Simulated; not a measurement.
# Counting the atoms in a cell of Hf₃Si₂

Hf₃Si₂ (space group P4/mbm, No. 127), with a = 6.975 Å and c = 3.610 Å. The picture shows the structure after relaxing cell and atoms with PBEsol.

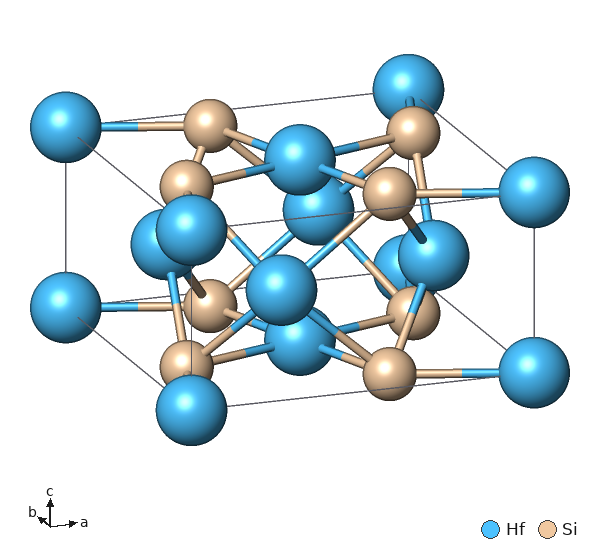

An atom on a face belongs half to this cell, one on an edge a quarter and one at a corner an eighth, since the neighbouring cells share it. That gives:

| element | place | drawn | share of each | atoms |
| --- | --- | --- | --- | --- |
| Hf | at a corner | 8 | 1/8 | 1 |
| Hf | on a face | 2 | 1/2 | 1 |
| Hf | inside | 4 | 1 | 4 |
| Si | on a face | 8 | 1/2 | 4 |

So the cell holds 6 Hf and 4 Si, which is two formula units of Hf₃Si₂.

Its volume is 175.63 Å³ and the atoms in it weigh 1183.28 u, so the density is 1183.28 × 1.6605 / 175.63 = 11.19 g/cm³.

Whether Hf₃Si₂ takes this structure at room conditions isn't tested here.

Measured cost: 96 s on 4 threads of Arm Neoverse V2, shared host (cell relaxation, PBEsol, Hf3Si2, 10 atoms, k-mesh 6×6×11, cutoff 420 eV).
